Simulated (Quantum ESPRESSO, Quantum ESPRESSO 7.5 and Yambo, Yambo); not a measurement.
# WS2 (Tungstenite): Bethe-Salpeter spectra with Yambo

Wanted: excitons and ε₂ of WS2 (Tungstenite), with cost.

Main program and level: Quantum ESPRESSO 7.5 and Yambo 5.3.0; PBEsol and many-body steps on it, plane waves.

### Step 1. Set-up

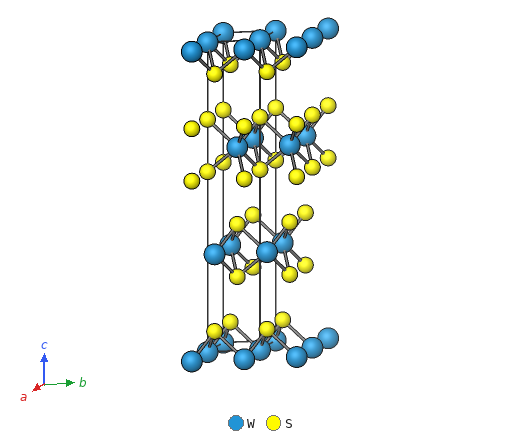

The cell as given, slightly off an axis (tungsten blue, sulfur yellow). 2×2×1 cells are drawn. This picture shows the conventional cell, with its axes. Bonds to atoms that aren't drawn are left out. Some periodic images of atoms are drawn too.

As a file:

```cif
data_structure
_symmetry_space_group_name_H-M 'R3m:H'
_symmetry_Int_Tables_number 160
_cell_length_a 3.1580
_cell_length_b 3.1580
_cell_length_c 18.4900
_cell_angle_alpha 90.000
_cell_angle_beta 90.000
_cell_angle_gamma 120.000
_cell_volume 159.70
loop_
_atom_site_label
_atom_site_type_symbol
_atom_site_symmetry_multiplicity
_atom_site_Wyckoff_symbol
_atom_site_fract_x
_atom_site_fract_y
_atom_site_fract_z
_atom_site_occupancy
W1 W 3 a 0.66667 0.33333 0.33267 1
S1 S 3 a 0.66667 0.33333 0.08379 1
S2 S 3 a 0.33333 0.66667 0.24817 1
```

Geometry: measured (diffraction); atoms relaxed with PBEsol. The runs that relaxed it are not among those shown. Spin-orbit coupling is left out unless a step names it.

### Step 2. Empty states on the mesh, 4×4×4 mesh, 133 bands

This step: Quantum ESPRESSO 7.5; DFT, PBEsol, plane waves, norm-conserving pseudopotentials.

The sums over transitions need many empty states on a uniform mesh; this step solves for them.

Input file pw.in:

```
&control
  calculation = 'nscf'
  prefix = 'x'
  outdir = 'o'
  pseudo_dir = 'pseudo'
/
&system
  ibrav = 0
  nat = 3
  ntyp = 2
  ecutwfc = 62.0
  nbnd = 133
  force_symmorphic = .true.
/
&electrons
  conv_thr = 1e-9
  electron_maxstep = 80
  diago_full_acc = .true.
  diago_thr_init = 5e-6
/
ATOMIC_SPECIES
  W 183.84 W.upf
  S 32.06 S.upf
CELL_PARAMETERS angstrom
  1.5790000000 0.9116360751 6.1633333333
  -1.5790000000 0.9116360751 6.1633333333
  -0.0000000000 -1.8232721501 6.1633333333
ATOMIC_POSITIONS crystal
  W 0.0006659083 0.0006659083 0.0006659083
  S 0.2495424176 0.2495424176 0.2495424176
  S 0.4184916740 0.4184916740 0.4184916740
K_POINTS automatic
  4 4 4 0 0 0
```

Command:

```bash
OMP_NUM_THREADS=1 mpirun -n 4 pw.x -nk 4 -in pw.in > pw.out
```

What it wrote:

```text
Program PWSCF v.7.5 starts

     This program is part of the open-source Quantum ESPRESSO suite
     for quantum simulation of materials; please cite
         "P. Giannozzi et al., J. Phys.:Condens. Matter 21 395502 (2009);
         "P. Giannozzi et al., J. Phys.:Condens. Matter 29 465901 (2017);
         "P. Giannozzi et al., J. Chem. Phys. 152 154105 (2020);
     in publications or presentations arising from this work. More details at

     Atomic positions and unit cell read from directory:
     o/x.save/

     Message from routine setup:
[...]
63.0521  63.4855  63.6112  65.7815  66.2682  66.3124  66.8694  67.0858
     [... 5 further rows ...]
    92.9870  93.2952  93.5669  94.2261  94.4063  95.5796  95.6147  96.5124
    96.9224  97.1635  98.0070  98.8570  99.3333

          k =-0.5088-0.2938 0.1738 (  2970 PWs)   bands (ev):

     [... further k-points ...]

     highest occupied, lowest unoccupied level (ev):    11.6591   12.9876

     XML data file, pseudopotentials, collected wavefunctions

=------------------------------------------------------------------------------=
   JOB DONE.
=------------------------------------------------------------------------------=
```

Run time: 30 s. Hardware: 4 MPI ranks of Arm Neoverse V1, shared host; peak memory 0.37 GiB; 2 min of CPU time.

Numbers from this step:

```yaml
gap: 1.328 eV
k_of_the_valence_top: -0.5, -0.5, -0.5
k_of_the_conduction_bottom: 0, 0, 0.25
least_direct_gap: 2.286 eV
k_points_computed: 13
lowest_point_of_the_top_converged_band_above_the_valence_top: 84.5590 eV
```

On this mesh the gap is 1.328 eV.

The density comes from a self-consistent run that is not shown.

### Step 3. Conversion and set-up

This step: Yambo 5.3.0; conversion and set-up on PBEsol, plane waves, norm-conserving pseudopotentials.

The states are converted to the many-body program's format and the q mesh is built.

Command:

```bash
(cd o/x.save; p2y > p2y.log; mv SAVE ../..); yambo > setup.log
```

What it wrote:

```text
 Yambo, version 5.3.0

 [02] CORE Variables Setup
 =========================

  [02.01] Unit cells
  ==================

  Cell kind             :  Unknown
  Atoms in the cell     :  W  S
  number of W  atoms    :  1
  number of S  atoms    :  2

  List of atomic masses
  Mass of W     :  183.8400
  Mass of S     :  32.06000

  List of atomic coordinates    : [cc]
  W1       :  0.45786E-19  0.12584E-12  0.23268E-01  order 1
  S1       : -0.11426E-16  0.47157E-10   8.7193      order 2
  S2       : -0.25557E-16  0.79084E-10   14.623      order 3

[...]
Q [ 1]         [rlu]:  0.000000  0.000000  0.000000
 Q [ 2]         [rlu]: -0.56222E-16 -0.56222E-16  0.25000
 Q [ 3]         [rlu]:  0.33238E-16  0.33238E-16 -0.50000
[...]
Q [ 8]         [rlu]:  0.250000  0.250000  0.250000
 Q [ 9]         [rlu]:  0.250000  0.250000  0.500000
 Q [10]         [rlu]:  0.250000  0.250000 -0.250000
 Q [11]         [rlu]:  0.250000  0.500000  0.500000
 Q [12]         [rlu]:  0.250000  0.500000  0.750000
 Q [13]         [rlu]: -0.500000 -0.500000 -0.500000

  [03.01] X indexes
  =================

   [03.01.01] Sigma indexes
   ========================

 [06] Game Over & Game summary
```

### Step 4. Screening and self-energy, 4×4×4 mesh, 133 bands, screening to 163.3 eV

G0W0 replaces the xc potential by the self-energy, built once from these orbitals. Only a window of levels is corrected, while the sums run over the empty bands that the input names.

This step: G0W0 on PBEsol, plane waves, norm-conserving pseudopotentials.

Input file gw1.in:

```
HF_and_locXC
gw0
dyson
ppa
em1d
rim_cut
RandQpts= 1000000
RandGvec= 1 RL
EXXRLvcs= 62 Ry
VXCRLvcs= 248 Ry
Chimod= "HARTREE"
% BndsRnXp
 1 | 133 |
%
NGsBlkXp= 12 Ry
% LongDrXp
 1 | 1 | 1 |
%
% GbndRnge
 1 | 133 |
%
DysSolver= "n"
ExtendOut
PPAPntXp= 27.21138 eV
% QPkrange
 13 | 13 | 12 | 15 |
 2 | 2 | 12 | 15 |
 1 | 1 | 12 | 15 |
%
```

Command:

```bash
OMP_NUM_THREADS=1 mpirun -n 4 yambo -F gw1.in -J gw1 -C gw1 > gw1.log
```

What it wrote:

```text
 Yambo, version 5.3.0

 [02] CORE Variables Setup
 =========================

  [... cell, symmetries and grids as in the set-up ...]

  [02.05] Energies & Occupations
  ==============================

  [X] === General ===
  [X] Electronic Temperature                        :  0.000000  0.000000 [eV K]
  [X] Bosonic    Temperature                        :  0.000000  0.000000 [eV K]
  [X] Finite Temperature mode                       : no
  [X] El. density                                   :  0.48843E+24 [cm-3]
[...]
QP @ state[ 1 ] b range                          :  12  15
   QP @ state[ 2 ] K range                          :  13  13
   QP @ state[ 2 ] b range                          :  12  15
   GF energies kind                                 : Perdew, Burke & Ernzerhof SOL(X)+Perdew, Burke & Ernzerhof SOL(C)
   GF WF`s kind                                     : Perdew, Burke & Ernzerhof SOL(X)+Perdew, Burke & Ernzerhof SOL(C)
   Xs energies kind                                 : Perdew, Burke & Ernzerhof SOL(X)+Perdew, Burke & Ernzerhof SOL(C)
   Xs WF`s kind                                     : Perdew, Burke & Ernzerhof SOL(X)+Perdew, Burke & Ernzerhof SOL(C)

 [11] Game Over & Game summary
```

Numbers from this step:

* G0W0 gap on the points computed: 1.841 eV
* starting gap on the mesh: 1.328 eV
* k of the valence top: -0.5, -0.5, -0.5
* k of the conduction bottom: 0, 0, 0.25
* least direct G0W0 gap on the computed points: 2.820 eV

The gap on the mesh goes from 1.33 eV to 1.84 eV, a correction of +0.51 eV.

The gap opens by 0.513 eV; the next steps shift the empty bands rigidly by 0.534 eV, the correction at the start's least direct gap. The exciton steps add spin-orbit coupling, which this shift does not hold.

### Step 5. Empty states on the mesh, 4×4×4 mesh, 50 bands

This step: Quantum ESPRESSO 7.5; DFT, PBEsol with spin-orbit coupling, plane waves, norm-conserving pseudopotentials.

pw.in, as its differences from that of step 2:

```diff
@@ -11,4 +11,6 @@
   ecutwfc = 62.0
-  nbnd = 133
+  nbnd = 50
   force_symmorphic = .true.
+  noncolin = .true.
+  lspinorb = .true.
 /
```

Command:

```bash
OMP_NUM_THREADS=1 mpirun -n 4 pw.x -nk 4 -in pw.in > pw.out
```

What it wrote:

```text
[banner, memory and clock lines left out]
Program PWSCF v.7.5 starts

     Atomic positions and unit cell read from directory:
     o/x.save/

     Message from routine setup:
     using ibrav=0 with symmetry is DISCOURAGED, use correct ibrav instead

     G-vector sticks info

     bravais-lattice index     =            0
     lattice parameter (alat)  =      12.1460  a.u.
     unit-cell volume          =     359.2255 (a.u.)^3
     number of atoms/cell      =            3
     number of atomic types    =            2
     number of electrons       =        26.00
[...]
24.3667  24.3667

          k = 0.0000-0.5875 0.0869 (  2968 PWs)   bands (ev):

[...]
23.8809  23.8855

          k = 0.0000 1.1751-0.1738 (  2948 PWs)   bands (ev):

[...]
15.5906  15.5906  16.0182  16.0182  18.0566  18.0566  18.8288  18.8288
    21.1938  21.1938  22.2898  22.2899  22.8840  22.8840  25.3582  25.3583
    25.5405  25.5405

          k =-0.5088-0.2938 0.1738 (  2970 PWs)   bands (ev):

     [... further k-points ...]

     highest occupied, lowest unoccupied level (ev):    11.6821   12.9445

     XML data file, pseudopotentials, collected wavefunctions
```

The job ended after 27 s (4 MPI ranks; peak memory 0.44 GiB).

Numbers from this step:

```yaml
gap: 1.262 eV
k_of_the_valence_top: -0.5, -0.5, -0.5
k_of_the_conduction_bottom: 0, 0, 0.25
least_direct_gap: 2.186 eV
k_points_computed: 13
lowest_point_of_the_top_converged_band_above_the_valence_top: 12.08 eV
```

On this mesh the gap is 1.262 eV.

The density comes from a self-consistent run that is not shown, made with spin-orbit coupling and fully relativistic files.

### Step 6. Conversion and set-up

This step: Yambo 5.3.0; conversion and set-up on PBEsol with spin-orbit coupling, plane waves, norm-conserving pseudopotentials.

Command:

```bash
(cd o/x.save; p2y > p2y.log; mv SAVE ../..); yambo > setup.log
```

What it wrote:

```text
 Yambo, version 5.3.0

 [02] CORE Variables Setup
 =========================

  [02.01] Unit cells
  ==================

  Cell kind             :  Unknown
  Atoms in the cell     :  W  S
  number of W  atoms    :  1
  number of S  atoms    :  2

  List of atomic masses
  Mass of W     :  183.8400
  Mass of S     :  32.06000

  List of atomic coordinates    : [cc]
  W1       :  0.45786E-19  0.12584E-12  0.23268E-01  order 1
  S1       : -0.11426E-16  0.47157E-10   8.7193      order 2
  S2       : -0.25557E-16  0.79084E-10   14.623      order 3

[...]
Q [ 1]         [rlu]:  0.000000  0.000000  0.000000
 Q [ 2]         [rlu]: -0.56222E-16 -0.56222E-16  0.25000
 Q [ 3]         [rlu]:  0.33238E-16  0.33238E-16 -0.50000
[...]
Q [ 8]         [rlu]:  0.250000  0.250000  0.250000
 Q [ 9]         [rlu]:  0.250000  0.250000  0.500000
 Q [10]         [rlu]:  0.250000  0.250000 -0.250000
 Q [11]         [rlu]:  0.250000  0.500000  0.500000
 Q [12]         [rlu]:  0.250000  0.500000  0.750000
 Q [13]         [rlu]: -0.500000 -0.500000 -0.500000

  [03.01] X indexes
  =================

   [03.01.01] Sigma indexes
   ========================

 [06] Game Over & Game summary
```

(Continued in part 2 of 3.)

[Paths, hosts, dates, memory and timing lines, banners, echoed tables and standing remarks are left out of the program output.]

[Logs are printed without paths, hosts, clocks, repeated set-up lines and the standing remarks that a program may print on its own settings, such as how far it seeks lower states.]

[Runs of the session that timed out or met a known fault of the program may be left out.]

[Hosts, paths, dates, database ids (printed as entryN), source tags and the programs' standing remarks are cut or masked in the printed files.]
